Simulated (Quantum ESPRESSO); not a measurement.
## TiAu: which magnetic order is lowest

A self-consistent run ends on one state, which hangs on the start. Several orders of TiAu are started in Quantum ESPRESSO and their energies compared.

Method: PBEsol; plane waves with GBRV 1.5 PBEsol potentials, no spin-orbit coupling, in Quantum ESPRESSO 7.5.

The experiments to compare with:

“Novel Itinerant Antiferromagnet TiAu” (2014, arxiv:1409.0811) reports for TiAu, orthorhombic Pmma, by neutron diffraction (arc-melted polycrystal): moment (ordered moment per Ti, spin assumed perpendicular to b) 0.15 μB [estimated from a weak magnetic peak seen in a difference pattern, with an assumed spin …].

### Step 1. Starting point

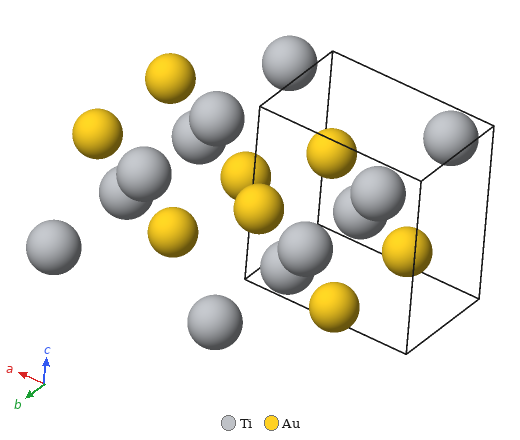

The starting structure, seen from a free direction (titanium light grey, gold yellow). 2×2×1 cells are drawn. Some periodic images of atoms are drawn too.

The cell comes from Materials Project 2023-11-01, a database of computed structures, and need not be the stable phase.

### Step 2. Start 1: ferro ++

The signs are those of the starting moments on the seeded atoms, the atoms that are given a moment.

Contents of pw.in:

```
&CONTROL
  calculation = 'scf'
  prefix = 'pwscf'
  outdir = './tmp'
  pseudo_dir = './pseudo'
  disk_io = 'nowf'
/
&SYSTEM
  ibrav = 0
  nat = 4
  ntyp = 2
  ecutwfc = 40
  ecutrho = 280
  nbnd = 33
  occupations = 'smearing'
  smearing = 'fd'
  degauss = 0.00734986
  nspin = 2
  starting_magnetization(1) = 0.0833
  starting_magnetization(2) = 0
/
&ELECTRONS
  conv_thr = 8d-09
  electron_maxstep = 150
  mixing_beta = 0.3
/
ATOMIC_SPECIES
Ti     47.8670 ti_pbesol_v1.4.uspp.F.UPF
Au    196.9666 au_pbesol_v1.uspp.F.UPF
CELL_PARAMETERS angstrom
   4.6150713700    0.0000000000    0.0000000000
   0.0000000000    2.9551944000    0.0000000000
   0.0000000000    0.0000000000    4.9475130000
ATOMIC_POSITIONS crystal
Ti      0.2500000000    0.0000000000    0.8201905100
Ti      0.7500000000    0.0000000000    0.1798094900
Au      0.2500000000    0.5000000000    0.3241104800
Au      0.7500000000    0.5000000000    0.6758895200
K_POINTS automatic
8 8 8 0 0 0
```

Run with:

```sh
OMP_NUM_THREADS=1 mpirun -n 4 pw.x -nk 4 -in pw.in > pw.out
```

Output:

```text
Program PWSCF v.7.5 starts

     Message from routine setup:
     using ibrav=0 with symmetry is DISCOURAGED, use correct ibrav instead

     K-points division:     npool     =       4
     Subspace diagonalization in iterative solution of the eigenvalue problem:

     G-vector sticks info
     --------------------
     sticks:   dense  smooth     PW     G-vecs:    dense   smooth      PW
     Sum        1083     621    191                35975    15553    2731

     Using Slab Decomposition

     bravais-lattice index     =            0
     lattice parameter (alat)  =       8.7212  a.u.
     unit-cell volume          =     455.3528 (a.u.)^3
     number of atoms/cell      =            4
     number of atomic types    =            2
     number of electrons       =        46.00
     number of Kohn-Sham states=           33
     kinetic-energy cutoff     =      40.0000  Ry
     charge density cutoff     =     280.0000  Ry
     scf convergence threshold =      8.0E-09
     mixing beta               =       0.3000
     number of iterations used =            8  plain     mixing
     Exchange-correlation= SLA  PW   PSX  PSC
                           (   1   4  10   8   0   0   0)

     celldm(1)=   8.721221  celldm(2)=   0.000000  celldm(3)=   0.000000
     celldm(4)=   0.000000  celldm(5)=   0.000000  celldm(6)=   0.000000

     crystal axes: (cart. coord. in units of alat)
               a(1) = (   1.000000   0.000000   0.000000 )
               a(2) = (   0.000000   0.640336   0.000000 )
               a(3) = (   0.000000   0.000000   1.072034 )

     reciprocal axes: (cart. coord. in units 2 pi/alat)
               b(1) = (  1.000000  0.000000  0.000000 )
               b(2) = (  0.000000  1.561681  0.000000 )
               b(3) = (  0.000000  0.000000  0.932806 )

     PseudoPot. # 1 for Ti read from file:
     ti_pbesol_v1.4.uspp.F.UPF
     Pseudo is Ultrasoft + core correction, Zval = 12.0
     Generated by new atomic code, or converted to UPF format
     Using radial grid of  851 points,  6 beta functions with:
                l(1) =   0
                l(2) =   0
                l(3) =   1
                l(4) =   1
                l(5) =   2
                l(6) =   2
     Q(r) pseudized with  6 coefficients,  rinner =    1.000   1.000   1.000
                                                       1.000   1.000

     PseudoPot. # 2 for Au read from file:
     au_pbesol_v1.uspp.F.UPF
     Pseudo is Ultrasoft + core correction, Zval = 11.0
     Generated by new atomic code, or converted to UPF format
     Using radial grid of  985 points,  7 beta functions with:
                l(1) =   0
                l(2) =   0
                l(3) =   1
                l(4) =   1
                l(5) =   2
                l(6) =   2
                l(7) =   3
     Q(r) pseudized with  6 coefficients,  rinner =    1.900   1.900   1.900
                                                       1.900   1.900   1.900
                                                       1.900

     atomic species   valence    mass     pseudopotential
     Ti               12.00    47.86700     Ti( 1.00)
     Au               11.00   196.96660     Au( 1.00)

     Starting magnetic structure
     atomic species   magnetization
     Ti              0.083
     Au              0.000

      8 Sym. Ops., with inversion, found ( 4 have fractional translation)

   Cartesian axes

     site n.     atom                  positions (alat units)
         1        Ti     tau(   1) = (   0.2500000   0.0000000   0.8792720  )
         2        Ti     tau(   2) = (   0.7500000   0.0000000   0.1927619  )
         3        Au     tau(   3) = (   0.2500000   0.3201678   0.3474574  )
         4        Au     tau(   4) = (   0.7500000   0.3201678   0.7245765  )

     number of k points=   125  Fermi-Dirac smearing, width (Ry)=  0.0073

     Number of k-points >= 100: set verbosity='high' to print them.

     Dense  grid:    35975 G-vectors     FFT dimensions: (  48,  30,  50)

     Smooth grid:    15553 G-vectors     FFT dimensions: (  36,  24,  40)

     Check: negative core charge=   -0.000003
     Generating pointlists ...
     new r_m :   0.2531 (alat units)  2.2072 (a.u.) for type    1
     new r_m :   0.2531 (alat units)  2.2072 (a.u.) for type    2

     Initial potential from superposition of free atoms

     starting charge      43.9997, renormalised to      46.0000

     negative rho (up, down):  1.503E-03 1.271E-03
     Starting wfcs are   38 randomized atomic wfcs

     Self-consistent Calculation

     iteration #  1     ecut=    40.00 Ry     beta= 0.30
     Davidson diagonalization with overlap
     ethr =  1.00E-02,  avg # of iterations =  3.0

     negative rho (up, down):  8.898E-04 9.224E-04

     total energy              =    -461.47974272 Ry
     estimated scf accuracy    <      16.74542430 Ry

     total magnetization       =     0.74 Bohr mag/cell
     absolute magnetization    =     1.33 Bohr mag/cell

     iteration #  2     ecut=    40.00 Ry     beta= 0.30
     Davidson diagonalization with overlap
     ethr =  1.00E-02,  avg # of iterations =  3.6

     negative rho (up, down):  1.047E-03 1.077E-03

     total energy              =    -467.87010013 Ry
     estimated scf accuracy    <       9.35741597 Ry

     total magnetization       =     0.18 Bohr mag/cell
     absolute magnetization    =     0.18 Bohr mag/cell

     iteration #  3     ecut=    40.00 Ry     beta= 0.30
     Davidson diagonalization with overlap
     ethr =  1.00E-02,  avg # of iterations =  1.9

     negative rho (up, down):  1.172E-03 1.275E-03

     total energy              =    -467.30052391 Ry
     estimated scf accuracy    <       2.28137214 Ry

     total magnetization       =     0.58 Bohr mag/cell
     absolute magnetization    =     0.60 Bohr mag/cell

     [... further iterations left out ...]

     iteration # 21     ecut=    40.00 Ry     beta= 0.30
     Davidson diagonalization with overlap
     ethr =  1.04E-08,  avg # of iterations =  2.0

     negative rho (up, down):  6.695E-04 1.358E-03

     total energy              =    -467.91851976 Ry
     estimated scf accuracy    <       0.00000100 Ry

     total magnetization       =     1.63 Bohr mag/cell
     absolute magnetization    =     1.65 Bohr mag/cell

     iteration # 22     ecut=    40.00 Ry     beta= 0.30
     Davidson diagonalization with overlap
     ethr =  2.18E-09,  avg # of iterations =  3.1

     negative rho (up, down):  6.649E-04 1.363E-03

     total energy              =    -467.91852793 Ry
     estimated scf accuracy    <       0.00000048 Ry

     total magnetization       =     1.60 Bohr mag/cell
     absolute magnetization    =     1.63 Bohr mag/cell

     iteration # 23     ecut=    40.00 Ry     beta= 0.30
     Davidson diagonalization with overlap
     ethr =  1.03E-09,  avg # of iterations =  3.0

     negative rho (up, down):  6.638E-04 1.364E-03

     total energy              =    -467.91853214 Ry
     estimated scf accuracy    <       0.00000005 Ry

     total magnetization       =     1.62 Bohr mag/cell
     absolute magnetization    =     1.64 Bohr mag/cell

     iteration # 24     ecut=    40.00 Ry     beta= 0.30
     Davidson diagonalization with overlap
     ethr =  1.17E-10,  avg # of iterations =  3.1

     negative rho (up, down):  6.638E-04 1.364E-03

     Magnetic moment per site  (integrated on atomic sphere of radius R)
     atom   1 (R=0.253)  charge= 10.3495  magn=  0.6409
     atom   2 (R=0.253)  charge= 10.3495  magn=  0.6409
     atom   3 (R=0.253)  charge=  9.3068  magn=  0.0300
     atom   4 (R=0.253)  charge=  9.3068  magn=  0.0300

     End of self-consistent calculation

     Number of k-points >= 100: set verbosity='high' to print the bands.

     the Fermi energy is    15.0000 ev

!    total energy              =    -467.91853252 Ry
     estimated scf accuracy    <          7.0E-09 Ry
     smearing contrib. (-TS)   =      -0.01006511 Ry
     internal energy E=F+TS    =    -467.90846741 Ry

     The total energy is F=E-TS. E is the sum of the following terms:
     one-electron contribution =     -56.77907388 Ry
     hartree contribution      =      63.99274819 Ry
     xc contribution           =    -159.60269286 Ry
     ewald contribution        =    -315.51944886 Ry

     total magnetization       =     1.63 Bohr mag/cell
     absolute magnetization    =     1.65 Bohr mag/cell

     convergence has been achieved in  24 iterations

=------------------------------------------------------------------------------=
   JOB DONE.
=------------------------------------------------------------------------------=
```

It took 2.7 min on 4 MPI ranks of Arm Neoverse V1, shared host; peak memory 0.85 GiB; 11 min of CPU time.

Spin moment in the atom's sphere by atom:

```
atom  spin moment in the atom's sphere (μB)
 Ti1                                  0.641
 Ti2                                  0.641
 Au3                                  0.030
 Au4                                  0.030
```

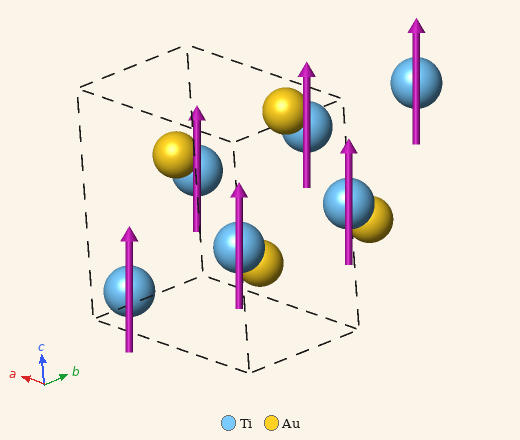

Spin moment in the atom's sphere as arrows, the longest 0.641 μB. Up and down stand for the sign. Arrows give size and sign along the axis of quantisation, drawn up and down the page. 1×2×1 cells are drawn. Some periodic images of atoms are drawn too.

Numbers from this step:

| Item | Value |
| --- | --- |
| smearing term TS | 0.1369 eV |
| magnetization | 1.628 μB |
| absolute magnetization | 1.649 μB |
| final state | ferromagnetic |

### Step 3. Run 2, typed as antiferro +−

pw.in, as its differences from that of step 2:

```diff
@@ -10,6 +10,6 @@
   nat = 4
-  ntyp = 2
+  ntyp = 3
   ecutwfc = 40
   ecutrho = 280
-  nbnd = 33
+  nbnd = 32
   occupations = 'smearing'
@@ -19,3 +19,4 @@
   starting_magnetization(1) = 0.0833
-  starting_magnetization(2) = 0
+  starting_magnetization(2) = -0.0833
+  starting_magnetization(3) = 0
 /
@@ -27,3 +28,4 @@
 ATOMIC_SPECIES
-Ti     47.8670 ti_pbesol_v1.4.uspp.F.UPF
+Ti1    47.8670 ti_pbesol_v1.4.uspp.F.UPF
+Ti2    47.8670 ti_pbesol_v1.4.uspp.F.UPF
 Au    196.9666 au_pbesol_v1.uspp.F.UPF
@@ -34,4 +36,4 @@
 ATOMIC_POSITIONS crystal
-Ti      0.2500000000    0.0000000000    0.8201905100
-Ti      0.7500000000    0.0000000000    0.1798094900
+Ti1     0.2500000000    0.0000000000    0.8201905100
+Ti2     0.7500000000    0.0000000000    0.1798094900
 Au      0.2500000000    0.5000000000    0.3241104800
```

Output:

```text
[banner, memory and clock lines left out]
Program PWSCF v.7.5 starts

     Message from routine setup:
     using ibrav=0 with symmetry is DISCOURAGED, use correct ibrav instead

     bravais-lattice index     =            0
     lattice parameter (alat)  =       8.7212  a.u.
     unit-cell volume          =     455.3528 (a.u.)^3
     number of atoms/cell      =            4
     number of atomic types    =            3
     number of electrons       =        46.00
     number of Kohn-Sham states=           32
     kinetic-energy cutoff     =      40.0000  Ry
     charge density cutoff     =     280.0000  Ry
     scf convergence threshold =      8.0E-09
     mixing beta               =       0.3000
     number of iterations used =            8  plain     mixing
     Exchange-correlation= SLA  PW   PSX  PSC
                           (   1   4  10   8   0   0   0)

     celldm(1)=   8.721221  celldm(2)=   0.000000  celldm(3)=   0.000000
     celldm(4)=   0.000000  celldm(5)=   0.000000  celldm(6)=   0.000000

     crystal axes: (cart. coord. in units of alat)
               a(1) = (   1.000000   0.000000   0.000000 )
               a(2) = (   0.000000   0.640336   0.000000 )
               a(3) = (   0.000000   0.000000   1.072034 )

     reciprocal axes: (cart. coord. in units 2 pi/alat)
               b(1) = (  1.000000  0.000000  0.000000 )
               b(2) = (  0.000000  1.561681  0.000000 )
               b(3) = (  0.000000  0.000000  0.932806 )

     PseudoPot. # 1 for Ti read from file:
     ti_pbesol_v1.4.uspp.F.UPF
     Pseudo is Ultrasoft + core correction, Zval = 12.0

     PseudoPot. # 2 for Ti read from file:
     ti_pbesol_v1.4.uspp.F.UPF
     Pseudo is Ultrasoft + core correction, Zval = 12.0

     PseudoPot. # 3 for Au read from file:
     au_pbesol_v1.uspp.F.UPF
     Pseudo is Ultrasoft + core correction, Zval = 11.0

     atomic species   valence    mass     pseudopotential
     Ti1              12.00    47.86700     Ti( 1.00)
     Ti2              12.00    47.86700     Ti( 1.00)
     Au               11.00   196.96660     Au( 1.00)

     Starting magnetic structure
     atomic species   magnetization
     Ti1             0.083
     Ti2            -0.083
     Au              0.000

      4 Sym. Ops. (no inversion) found ( 2 have fractional translation)

   Cartesian axes

     site n.     atom                  positions (alat units)
         1        Ti1    tau(   1) = (   0.2500000   0.0000000   0.8792720  )
         2        Ti2    tau(   2) = (   0.7500000   0.0000000   0.1927619  )
         3        Au     tau(   3) = (   0.2500000   0.3201678   0.3474574  )
         4        Au     tau(   4) = (   0.7500000   0.3201678   0.7245765  )

     number of k points=   125  Fermi-Dirac smearing, width (Ry)=  0.0073

     Number of k-points >= 100: set verbosity='high' to print them.

     Dense  grid:    35975 G-vectors     FFT dimensions: (  48,  30,  50)

     Smooth grid:    15553 G-vectors     FFT dimensions: (  36,  24,  40)

     Check: negative core charge=   -0.000003
     Generating pointlists ...
     new r_m :   0.2531 (alat units)  2.2072 (a.u.) for type    1
     new r_m :   0.2531 (alat units)  2.2072 (a.u.) for type    2
     new r_m :   0.2531 (alat units)  2.2072 (a.u.) for type    3

     Initial potential from superposition of free atoms

     starting charge      43.9997, renormalised to      46.0000

     negative rho (up, down):  1.387E-03 1.387E-03
     Starting wfcs are   38 randomized atomic wfcs

     Self-consistent Calculation

     iteration #  1     ecut=    40.00 Ry     beta= 0.30
     Davidson diagonalization with overlap
     ethr =  1.00E-02,  avg # of iterations =  2.8

     negative rho (up, down):  9.025E-04 9.025E-04

     total energy              =    -461.50584140 Ry
     estimated scf accuracy    <      16.68432355 Ry

     total magnetization       =     0.00 Bohr mag/cell
     absolute magnetization    =     1.43 Bohr mag/cell

     iteration #  2     ecut=    40.00 Ry     beta= 0.30
     Davidson diagonalization with overlap
     ethr =  1.00E-02,  avg # of iterations =  3.8

     negative rho (up, down):  1.059E-03 1.059E-03

     total energy              =    -467.86203827 Ry
     estimated scf accuracy    <       9.38179716 Ry

     total magnetization       =     0.00 Bohr mag/cell
     absolute magnetization    =     0.14 Bohr mag/cell

     [... further iterations left out ...]

     iteration # 22     ecut=    40.00 Ry     beta= 0.30
     Davidson diagonalization with overlap
     ethr =  1.25E-10,  avg # of iterations =  2.5

     negative rho (up, down):  1.017E-03 1.017E-03

     total energy              =    -467.91620274 Ry
     estimated scf accuracy    <          9.7E-09 Ry

     total magnetization       =    -0.00 Bohr mag/cell
     absolute magnetization    =     0.00 Bohr mag/cell

     iteration # 23     ecut=    40.00 Ry     beta= 0.30
     Davidson diagonalization with overlap
     ethr =  2.10E-11,  avg # of iterations =  2.8

     negative rho (up, down):  1.017E-03 1.017E-03

     Magnetic moment per site  (integrated on atomic sphere of radius R)
     atom   1 (R=0.253)  charge= 10.3493  magn= -0.0010
     atom   2 (R=0.253)  charge= 10.3493  magn=  0.0001
     atom   3 (R=0.253)  charge=  9.3044  magn= -0.0000
     atom   4 (R=0.253)  charge=  9.3044  magn= -0.0000

     End of self-consistent calculation

     Number of k-points >= 100: set verbosity='high' to print the bands.

     the Fermi energy is    14.9908 ev

!    total energy              =    -467.91620276 Ry
     estimated scf accuracy    <          3.9E-09 Ry
     smearing contrib. (-TS)   =      -0.01365405 Ry
     internal energy E=F+TS    =    -467.90254871 Ry

     The total energy is F=E-TS. E is the sum of the following terms:
     one-electron contribution =     -56.76994773 Ry
     hartree contribution      =      63.95427273 Ry
     xc contribution           =    -159.56742484 Ry
     ewald contribution        =    -315.51944886 Ry

     total magnetization       =    -0.00 Bohr mag/cell
     absolute magnetization    =     0.00 Bohr mag/cell

     convergence has been achieved in  23 iterations
```

The job ended after 2.5 min (4 MPI ranks; peak memory 0.86 GiB).

Spin moment in the atom's sphere by atom:

```
atom  spin moment in the atom's sphere (μB)
 Ti1                                -0.0010
 Ti2                                 0.0001
 Au3                                 0.0000
 Au4                                 0.0000
```

Numbers from this step:

* smearing term TS: 0.1858 eV
* magnetization: 0 μB
* absolute magnetization: 0 μB
* final state: non-magnetic

(Continued in part 2 of 2.)

[Logs and program files are shortened in this print: banners, set-up blocks, solver, clock and traceback lines can be left out without a mark of their own.]

[Logs are printed without paths, hosts, clocks, repeated set-up lines and the standing remarks that a program may print on its own settings, such as how far it seeks lower states.]

[Hosts, paths, dates, database ids (printed as entryN), source tags and the programs' standing remarks are cut or masked in the printed files.]

[Where a cell is said to come from a database of computed structures, the database is the Materials Project.]
